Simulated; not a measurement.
# Polarisability and absorbance of two-dimensional TiS2

A sheet has no bulk dielectric constant, so the results for TiS2 are given per area.

Program: an electronic-structure code. Level of theory: DFT, PBE, plane-wave PAW, default files, scalar-relativistic, independent-particle optical response without local fields. Results are calculated unless marked as measured.

## (1) The structure

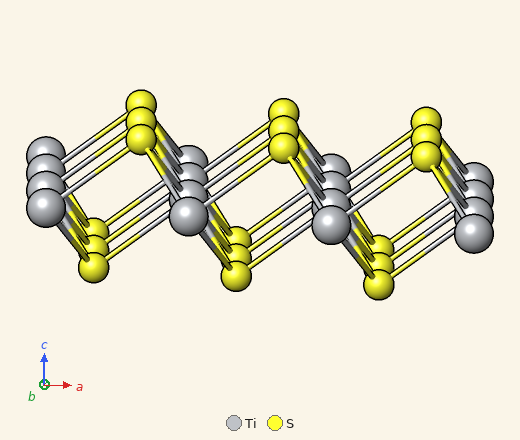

The starting structure, seen nearly edge on (titanium light grey, sulfur yellow). 3×3×1 cells are drawn. Some periodic images of atoms are drawn too.

The cell holds 3 atoms: 1 Ti and 2 S. Cell: a = 3.412 Å, b = 3.412 Å, c = 29.495 Å, α = 90.0°, β = 90.0°, γ = 120.0°. It derives from TiS2. One layer cut from layered TiS2. Vacuum lies along c. The height across the vacuum is the one that the program set for its solve, not the one typed.

## (2) Relaxation

The structure was built or cut out here, so it is relaxed before any spectrum is computed.

This step: DFT, PBE, plane-wave PAW, default files, scalar-relativistic, relaxation.

input.yaml

```yaml
crystal:
  lattice:
    - [3.412, 0.0, 0.0]
    - [-1.706, 2.95487868, 0.0]
    - [0.0, 0.0, 18.8475]
  atoms:
    - { symbol: Ti, position: [0.0, 0.0, 0.5] }
    - { symbol: S, position: [0.33333333, 0.66666667, 0.42445948] }
    - { symbol: S, position: [0.66666667, 0.33333333, 0.57554052] }
  periodic: [true, true, false]
kpoints:
  mp_grid: { grid: [9, 9, 1] }
scf:
  occupations: { method: fermi_dirac, width: 0.05 }
hamiltonian:
  xc: pbe
  pseudopotentials: { kind: paw }
output:
  forces: true
  stress: true
relax:
  f_tol: 0.02
  max_steps: 50
  cell: {}
```

Launch:

```sh
> dft run input.yaml --threads 4 --pin off --max-ram 8192MiB --backend cpu --events-out ev --progress --plain --runs-dir out
```

Numbers of over 12 decimals in the logs are rounded to 6 here.

Output:

```text
Warning: crystal.periodic: the lattice vector that does not repeat stood 0.000° off the slab's normal, 18.848 Å along it as the deck builds it. The run solves the slab on a vector along the normal, 29.495 Å long, with every atom where it was (on the deck's vector they left 16.00 Å outside them, and the widest stretch free of ions among them is 1.42 Å). A fractional position that the run reports is one of the run's ce [...]
crystal.periodic: the lattice vector that does not repeat stood 0.000° off the slab's normal, 18.848 Å along it as the deck builds it. The run solves the slab on a vector along the normal, 29.495 Å long, with every atom where it was (on the deck's vector they left 16.00 Å outside them, and the widest stretch free of ions among them is 1.42 Å). A fractional position that the run reports is one of the run's cell, which [...]
Engine: dft, x86_64-unknown-linux-gnu
Pseudopotentials: kind: paw
Pseudopotential: Ti, paw, valence charge 12, recommended cutoff 420 eV (normal), Ti.paw
Pseudopotential: S, paw, valence charge 6, recommended cutoff 420 eV (normal), S.paw
Functional definition: PBE
  parameter kappa = 0.804
  parameter beta = 0.066725
  exchange = pbe_x(kappa = kappa, mu = beta*pi^2/3)
  correlation = pbe_c(beta = beta)
Crystal: 3 atoms, lattice volume = 297.370 Å³
Basis set: ecut = 420 eV, 5835 PW (Γ), exchange–correlation on 48×48×400 points (8 copies of the dense FFT grid, shifted against one another)
Bands: 16, of which v1, the nominal top of the filled ones, is band 12 counted from 1 (11 counted from 0)
Symmetry: 12 space group operations
Space group: P-3m1 (ITA 164), of the structure as read, at distance tolerance 6.7e-5 Å
k-points: 12 of 81
Non-local potential: Ti, projectors of the file, l = 0: 3, l = 1: 2, l = 2: 3, l = 3: 1
Non-local potential: S, projectors of the file, l = 0: 2, l = 1: 2, l = 2: 2
PAW form: soft (Blöchl's): semilocal exchange-correlation on the pseudo side does not see the compensation charge
PAW one-centre angular grid: Ti, 590 points (default); XC on 64 Gauss nodes
PAW one-centre angular grid: S, 110 points (default); XC on 64 Gauss nodes
Initial density: superposition of atomic densities (neutral atoms: chi_scale 0, normalization atom), corrected by the library's trained network
Initial wavefunctions: pseudopotential atomic-orbital guess
Functional: x = pbe(κ = 0.804, μ = 0.219515), c = pbe(β = 0.066725)
SCF iter   1: F=—  HF=-4307.692521 eV  |F-HF|=—  |Δ(HF+E_count)|=         —  Δρ=1.31e-3  dr2=9.84e-3  ethr=1.77e-3  ⟨swp⟩=11.9  Hψ=1630  notcnv=0
preconditioner: auto → LDOS  [metal: Δε(μ)=0.101 eV  Ē_g=6.917 eV  σ=0.050 eV  W_gap=0.41  n_scr=16 (ndim 8)  ℏωp=8.6 eV  f_vac=0.772  D(μ)=0.63/eV (n_scr^D=4)  β→1.0]
SCF iter   2: F=—  HF=-4307.695409 eV  |F-HF|=—  |Δ(HF+E_count)|=   2.89e-3  Δρ=2.22e-3  dr2=3.48e-2  ethr=4.10e-5  ⟨swp⟩=3.6  Hψ=581  notcnv=0
SCF iter   3: F=—  HF=-4307.691711 eV  |F-HF|=—  |Δ(HF+E_count)|=   3.70e-3  Δρ=3.92e-4  dr2=1.11e-3  ethr=4.10e-5  ⟨swp⟩=2.2  Hψ=326  notcnv=0
SCF iter   4: F=—  HF=-4307.691572 eV  |F-HF|=—  |Δ(HF+E_count)|=   1.38e-4  Δρ=7.17e-5  dr2=2.61e-5  ethr=4.62e-6  ⟨swp⟩=2.7  Hψ=340  notcnv=0
SCF iter   5: F=—  HF=-4307.691434 eV  |F-HF|=—  |Δ(HF+E_count)|=   1.39e-4  Δρ=1.07e-5  dr2=5.85e-7  ethr=1.09e-7  ⟨swp⟩=2.8  Hψ=361  notcnv=0
SCF iter   6: F=-4307.691434 eV  HF=-4307.691434 eV  |F-HF|=9.57e-9  |Δ(HF+E_count)|=   4.70e-7  Δρ=2.38e-6  dr2=1.27e-8  ethr=4.17e-10  ⟨swp⟩=7.3  Hψ=975  notcnv=0
SCF 1 converged in 6 iterations: F = -4307.691434 eV  dr2 = 1.27e-8
  greatest PAW one-centre occupation: 0.999 electrons in one spin orbital (limit 2), on the Ti atom at site 0 (counted from 0), in its partial waves of l = 0
relax step   1: F+E_penalty+E_count = -4307.69143404 eV  Δ(F+E_penalty+E_count) = +0.000e0 eV  max|allowed force component| = 2.695e-2 eV/Å  Δτ_max = 0.0000 Å  P = -0.069 N/m  Ω = 297.370 Å³  fix = [c, alpha, beta]  reactions: c -0.000 N/m  (6 SCF iters, dr2 threshold 1.00e-7 eV, accepted)
Crystal: 3 atoms, lattice volume = 297.478 Å³
Initial density: handed on by an earlier stage of this run
Initial wavefunctions: those handed on with the density
iter 1 solved again at ethr=2.27e-7 eV; its pass at ethr=3.10e-3 eV (dr2=5.44e-5 eV) is discarded
SCF iter   1: F=—  HF=-4307.691640 eV  |F-HF|=—  |Δ(HF+E_count)|=         —  Δρ=8.97e-5  dr2=6.00e-5  ethr=2.27e-7  ⟨swp⟩=3.7  Hψ=1637  notcnv=0
preconditioner: auto → LDOS  [insulator: Δε(μ)=0.564 eV  Ē_g=6.892 eV  σ=0.050 eV  W_gap=0.52  n_scr=16 (ndim 8)  ℏωp=8.6 eV  f_vac=0.772  D(μ)=0.69/eV (n_scr^D=6)  ε∞_Penn≈2.6  β→1.0]
SCF iter   2: F=—  HF=-4307.691592 eV  |F-HF|=—  |Δ(HF+E_count)|=   4.77e-5  Δρ=1.48e-4  dr2=2.01e-4  ethr=2.27e-7  ⟨swp⟩=2.8  Hψ=353  notcnv=0
SCF iter   3: F=—  HF=-4307.691568 eV  |F-HF|=—  |Δ(HF+E_count)|=   2.37e-5  Δρ=2.29e-5  dr2=3.33e-6  ethr=2.27e-7  ⟨swp⟩=2.2  Hψ=274  notcnv=0
SCF iter   4: F=—  HF=-4307.691488 eV  |F-HF|=—  |Δ(HF+E_count)|=   8.01e-5  Δρ=3.70e-6  dr2=7.13e-8  ethr=1.39e-8  ⟨swp⟩=2.9  Hψ=320  notcnv=0
SCF iter   5: F=-4307.691488 eV  HF=-4307.691488 eV  |F-HF|=6.57e-10  |Δ(HF+E_count)|=   2.80e-8  Δρ=1.13e-6  dr2=7.22e-9  ethr=1.89e-10  ⟨swp⟩=6.8  Hψ=901  notcnv=0
SCF 2 converged in 5 iterations: F = -4307.691488 eV  dr2 = 7.22e-9
relax step   2: F+E_penalty+E_count = -4307.69148826 eV  Δ(F+E_penalty+E_count) = -5.422e-5 eV  max|allowed force component| = 6.537e-3 eV/Å  Δτ_max = 0.0031 Å  P = -0.002 N/m  Ω = 297.478 Å³  energy of the carried Pulay correction = -1.136e-6 eV  fix = [c, alpha, beta]  reactions: c -0.000 N/m  (5 SCF iters, dr2 threshold 4.54e-8 eV, accepted)
Initial wavefunctions: pseudopotential atomic-orbital guess (no wavefunctions were taken with the density)
iter 1 solved again at ethr=4.06e-7 eV; its pass at ethr=3.10e-3 eV (dr2=9.75e-5 eV) is discarded
SCF iter   1: F=—  HF=-4307.691638 eV  |F-HF|=—  |Δ(HF+E_count)|=         —  Δρ=1.63e-6  dr2=8.11e-9  ethr=4.06e-7  ⟨swp⟩=4.9  Hψ=2411  notcnv=0
eigensolver tolerance schedule: the retry pair's looser diagonalisation over-reported the residual by 12014.42 of it (diagonalisation noise at an unbounded share of the residual, at the tolerance the schedule requests for it); recorded, not acted on — ethr = c·dr2/N_el stays at c = 1.0e-1
preconditioner: auto → LDOS  [insulator: Δε(μ)=0.563 eV  Ē_g=6.894 eV  σ=0.050 eV  W_gap=0.52  n_scr=16 (ndim 8)  ℏωp=8.6 eV  f_vac=0.772  D(μ)=0.68/eV (n_scr^D=6)  ε∞_Penn≈2.6  β→1.0]
SCF iter   2: F=—  HF=-4307.691489 eV  |F-HF|=—  |Δ(HF+E_count)|=   1.49e-4  Δρ=1.79e-6  dr2=1.50e-8  ethr=3.38e-11  ⟨swp⟩=6.0  Hψ=732  notcnv=0
SCF iter   3: F=—  HF=-4307.691489 eV  |F-HF|=—  |Δ(HF+E_count)|=  8.26e-10  Δρ=7.82e-7  dr2=1.00e-9  ethr=3.38e-11  ⟨swp⟩=2.6  Hψ=353  notcnv=0
SCF iter   4: F=—  HF=-4307.691489 eV  |F-HF|=—  |Δ(HF+E_count)|=  3.23e-10  Δρ=4.40e-7  dr2=2.32e-10  ethr=4.17e-12  ⟨swp⟩=2.8  Hψ=324  notcnv=0
SCF iter   5: F=—  HF=-4307.691489 eV  |F-HF|=—  |Δ(HF+E_count)|=  1.64e-10  Δρ=3.00e-7  dr2=4.16e-10  ethr=1.00e-12  ⟨swp⟩=3.0  Hψ=335  notcnv=0
SCF iter   6: F=-4307.691489 eV  HF=-4307.691489 eV  |F-HF|=3.64e-12  |Δ(HF+E_count)|=  4.73e-10  Δρ=5.06e-8  dr2=3.23e-12  ethr=1.00e-12  ⟨swp⟩=7.7  Hψ=1292  notcnv=0
SCF 3 converged in 6 iterations: F = -4307.691489 eV  dr2 = 3.23e-12
relax step   3: F+E_penalty+E_count = -4307.69148897 eV  Δ(F+E_penalty+E_count) = -7.141e-7 eV  max|allowed force component| = 6.508e-3 eV/Å  Δτ_max = 0.0000 Å  P = -0.002 N/m  Ω = 297.478 Å³  fix = [c, alpha, beta]  reactions: c -0.000 N/m  stress off target by 2.33e-3 N/m on what of the cell is left free  SCF on the basis re-selected at this cell (its energy is not comparable with the rows above)  (6 SCF iters)
basis re-selected at this cell: Δ(F+E_penalty+E_count) = -7.141e-7 eV, ΔP = -0.000 N/m vs the last step (what re-selecting the basis moved, of the pressure what is left beyond the Pulay correction that the steps carried, after the strain that the cell walked since its last selection, with what the two solves' SCF thresholds leave and, on support functions, any second-order correction that the steps lacked; it is no m [...]
SCF converged after 6 iterations
Free energy (F): -4307.691489 eV
Harris-Foulkes:  -4307.691489 eV  (|F-HF|=3.64e-12)
Internal energy: -4307.685978 eV  (E = F + TS)
E sigma→0 (E₀):  -4307.688733 eV
Entropy (-TS):   -0.005511 eV (-1.837 meV/atom)
Fermi energy:    -5.784831 eV
--- Per-component energies (eV) ---
  E_band       = -540.931498
  E_kinetic    = 484.632517
  E_local      = -32612.526267  (includes V_loc(G=0)·N_el)
  E_nonlocal   = 62.602363
  E_hartree    = 16000.037080
  E_xc         = -292.131992
  E_vxc        = -297.329747  (∫ρ·V_xc dr)
  E_paw        = -2246.717443  (= ΣΔE_a)
  E_vpaw       = -178.384718  (= ΣTr[D̂ρ^β])
  E_aug_tail   = 0.000135  (compensation charges beyond the density's cutoff)
  E_ewald      = 14296.417630
  E_smearing   = -0.005511  (= −TS)
  E_closure    = 0.000000  (closes the sum)
  Σ components = -4307.691489   (vs F -4307.691489, Δ=0.00e0)
--- Forces (eV/Å), atoms counted from 1 ---
  atom   1  Ti     0.00000000     0.00000000     0.00000000
  atom   2  S      0.00000000     0.00000000    -0.00650809
  atom   3  S      0.00000000     0.00000000     0.00650809
  max |Σ_I F_I| component: 1.05e-30 eV/Å
--- 2D stress c σ (N/m, compression-positive) ---
       -0.002331       0.000000       0.000000
        0.000000      -0.002331       0.000000
        0.000000       0.000000      -0.000000
  P = ½ c Tr σ = -0.0023 N/m
--- Relaxed structure (2 steps of the walk, 2 accepted, 1 SCFs on fresh bases) ---
  F+E_penalty+E_count = -4307.69148897 eV   max|allowed force component| = 6.508e-3 eV/Å   (the final SCF, on the basis selected at the relaxed cell)
  cell:  # Å, volume = 297.4783 Å³
    - [3.412621, 0, 0]
    - [-1.706311, 2.955417, 0]
    - [0, 0, 29.495000]
  atoms:
    - { symbol: Ti, position: [0, 0, 0.319503] }
    - { symbol: S, position: [0.333333, 0.666667, 0.271338] }
    - { symbol: S, position: [0.666667, 0.333333, 0.367669] }
```

Run time: 1.9 s. Hardware: 4 threads of AMD EPYC 9R45, shared host; peak memory 0.63 GiB.

With the open boundary the program solves in a cell lengthened to 29.5 Å along the normal; volumes below are of that cell.

Little changed from the start: no atom moved by 0.005 Å and no cell edge by 0.1 %.

## (3) Ground state and bands

The self-consistent density comes first; it also tells whether there is a gap, which decides the occupations and the need for a Drude term.

This step: DFT, PBE, plane-wave PAW, default files, scalar-relativistic, ground state.

The cell differs from the one that the last finished run ended in (c 29.495 → 17.840 Å).

input.yaml

```yaml
crystal:
  lattice:
    - [3.4126214881, 0.0, 0.0]
    - [-1.7063107441, 2.9554169022, 0.0]
    - [0.0, 0.0, 17.84]
  atoms:
    - { symbol: Ti, position: [0.0, 0.0, 0.5] }
    - { symbol: S, position: [0.3333333333, 0.6666666667, 0.4203677554] }
    - { symbol: S, position: [0.6666666667, 0.3333333333, 0.5796322446] }
kpoints:
  mp_grid: { grid: [9, 9, 1] }
  band_path:
    path:
      - [0.0, 0.0, 0.0]
      - [0.5, 0.0, 0.0]
      - [0.33333333, 0.33333333, 0.0]
      - [0.0, 0.0, 0.0]
    npoints: 20
scf:
  occupations: { method: fermi_dirac, width: 0.05 }
  n_extra_bands: 7
hamiltonian:
  xc: pbe
  pseudopotentials: { kind: paw }
output:
  forces: true
  stress: true
  populations: true
  write_bands: true
```

Output:

```text
[...]
Crystal: 3 atoms, lattice volume = 179.929 Å³
Basis set: ecut = 420 eV, 3551 PW (Γ), exchange–correlation on 48×48×240 points (8 copies of the dense FFT grid, shifted against one another)
Bands: 19, of which v1, the nominal top of the filled ones, is band 12 counted from 1 (11 counted from 0)
Symmetry: 12 space group operations
[...]
k-points: 12 of 81
[...]
SCF iter   1: F=—  HF=-4307.690095 eV  |F-HF|=—  |Δ(HF+E_count)|=         —  Δρ=1.88e-3  dr2=1.48e-2  ethr=1.77e-3  ⟨swp⟩=8.3  Hψ=1505  notcnv=0  defer=1
[...]
SCF iter   6: F=-4307.691489 eV  HF=-4307.691489 eV  |F-HF|=9.00e-8  |Δ(HF+E_count)|=   4.49e-7  Δρ=4.73e-6  dr2=5.94e-8  ethr=4.17e-10  ⟨swp⟩=10.9  Hψ=1280  notcnv=0
SCF 1 converged in 6 iterations: F = -4307.691489 eV  dr2 = 5.94e-8
[...]
NSCF: frozen V_eff on 61 k-points
SCF converged after 6 iterations
Free energy (F): -4307.691489 eV
[...]
Internal energy: -4307.685979 eV  (E = F + TS)
E sigma→0 (E₀):  -4307.688734 eV
Entropy (-TS):   -0.005510 eV (-1.837 meV/atom)
Fermi energy:    -1.447026 eV
[...]
--- Forces (eV/Å), atoms counted from 1 ---
  atom   1  Ti    -0.00000000     0.00000000     0.00000000
  atom   2  S     -0.00000000    -0.00000000    -0.00655384
  atom   3  S      0.00000000     0.00000000     0.00655384
  max |Σ_I F_I| component: 1.85e-17 eV/Å
--- Stress (GPa, compression-positive) ---
       -0.000974      -0.000000       0.000000
       -0.000000      -0.000974      -0.000000
        0.000000      -0.000000       0.016674
  P = ⅓ Tr σ = 0.0049 GPa (0.049 kbar)
--- Band table (eV; the first three rows and the last of 12) ---
  k-point 0: bands = [... 8 lower, -4.2188, -2.8642, -1.4434, -1.4434, -1.0087, -1.0087, -0.3684, 2.1542, ... 3 higher]
  k-point 1: bands = [... 8 lower, -4.1698, -2.5568, -2.4918, -2.0067, -0.8371, -0.4753, -0.1170, 1.6996, ... 3 higher]
  k-point 2: bands = [... 8 lower, -4.0821, -4.0014, -2.5674, -2.4239, -1.0104, -0.0417, 0.2003, 1.3837, ... 3 higher]
  k-point 11: bands = [... 8 lower, -5.4747, -4.0915, -3.8488, -3.8488, -0.3322, 0.1489, 0.1489, 1.7520, ... 3 higher]
--- Löwdin populations: 3 sites ---
  site symbol       q [e]
     0     Ti     11.2078
     1      S      6.3179
     2      S      6.3179
  spilling = 0.006516 (of n_electrons = 24.000000)
```

Run time: 0.63 s. Hardware: 4 threads; peak memory 0.52 GiB.

Read-outs, printed or worked out from the files:

```
free energy                  : -4307.6915 eV
Fermi energy                 : -1.447 eV
electrons                    : 24
symmetry operations          : 12
gap on the path              : 0.05950 eV
least direct gap on the path : 0.4347 eV
```

The gap, 0.06 eV, is so small that the occupations stay smeared, and the carriers that the smearing makes get a Drude term. The cell is left with forces up to 0.01 eV/Å after its relaxation.

The electronic bands at the labelled points (eV, zero at the Fermi level; v1 is the highest filled band, c1 the lowest empty one):

```csv
point,v4,v3,v2,v1,c1,c2,c3,c4
Γ,-2.77,-1.42,0.00,0.00,0.44,0.44,1.08,3.60
M,-2.84,-2.73,-1.93,-1.40,0.06,1.47,1.85,3.58
K,-4.03,-2.64,-2.40,-2.40,1.11,1.60,1.60,3.20
Γ,-2.77,-1.42,0.00,0.00,0.44,0.44,1.08,3.60
```

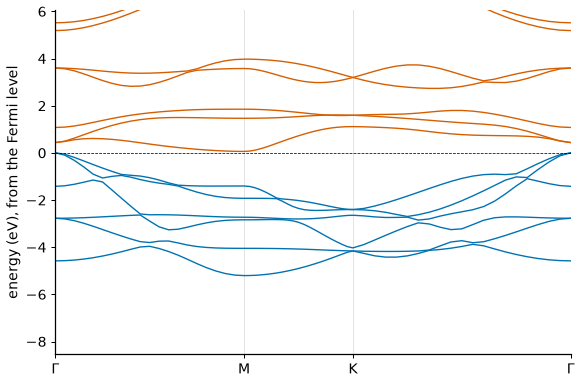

Electronic bands along the path; lines of filled and empty bands in two colours.

[end of part 1 of 2]

[Logs are printed without paths, hosts, clocks, repeated set-up lines and the standing remarks that a program may print on its own settings, such as how far it seeks lower states.]

[Hosts, paths, dates, database ids (printed as entryN), source tags and the programs' standing remarks are cut or masked in the printed files.]
